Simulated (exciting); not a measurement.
The Hf L₃ edge of atom 1 in SrHfO3, space group I4/mcm, with 6 O at 2.07 Å (octahedral, site symmetry 4/m), was computed at 2 levels: exchange and screened direct term (singlet BSE) and independent particles. Common settings: exciting, all-electron LAPW+lo, LDA, 2×2×3 shifted k points, 65 conduction bands, |G+q| up to 3 bohr⁻¹ (2 in the exchange term), full RPA screening with nempty = 101, Lorentzian half width 2.4 eV.

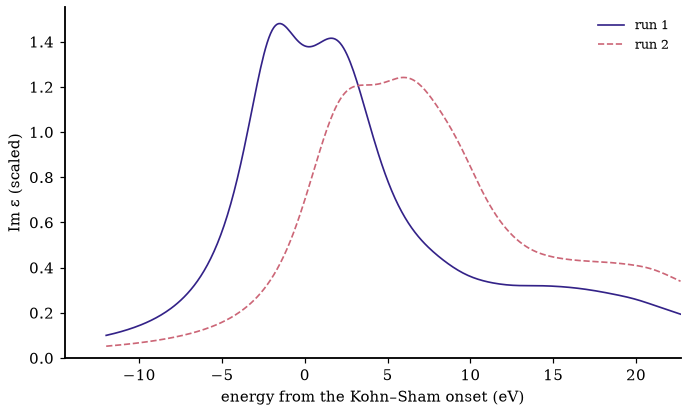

Energy from the Kohn–Sham onset, core level to the lowest empty state found on the meshes used; all runs on one relative scale.

**Question.** Which run is which, and why?

Run 1: exchange and screened direct term (singlet BSE); highest local maximum in the window at -1.6 eV. Run 2: independent particles; highest local maximum in the window at 5.9 eV. The attractive direct term pulls weight down: the curves pass 0.22 at -8.0 and -3.6 eV in the order of the runs. Fine structure above the first lines is partly noise of the 12-point mesh.

Measured cost of this study's runs, whether or not they are used above (exciting, LDA, LAPW, SrHfO3, 10 atoms), on shared hosts:

| run | k-mesh | empty bands | hardware | runs | wall time |
| --- | --- | --- | --- | --- | --- |
| SCF | 3×3×4 | – | 2 MPI ranks of Intel Xeon at 2.50GHz (Skylake/Cascade Lake) | 2 | 11 to 15 min each |
| core-level BSE | 2×2×3 | 65 | 2 MPI ranks of Intel Xeon at 2.50GHz (Skylake/Cascade Lake) | 1 | 64 min |
| independent-particle core spectrum, from stored matrix elements | 2×2×3 | 65 | 2 threads of Intel Xeon at 2.50GHz (Skylake/Cascade Lake) | 1 | 6 s |
| core-level BSE without the direct term, from stored matrix elements | 2×2×3 | 65 | 2 threads of Intel Xeon at 2.50GHz (Skylake/Cascade Lake) | 1 | 69 s |
| SCF (altered settings) | 3×3×4 | – | 2 MPI ranks of Intel Xeon at 2.50GHz (Skylake/Cascade Lake) | 1 | 15 min |
| core-level BSE (altered settings) | 1×1×2 | 65 | 2 MPI ranks of Intel Xeon at 2.50GHz (Skylake/Cascade Lake) | 1 | 9.7 min |

Each time is that of one step. Some steps read the files of earlier runs, which need not all be listed here.

[Hosts, paths, dates, database ids (printed as entryN), source tags and the programs' standing remarks are cut or masked in the printed files.]
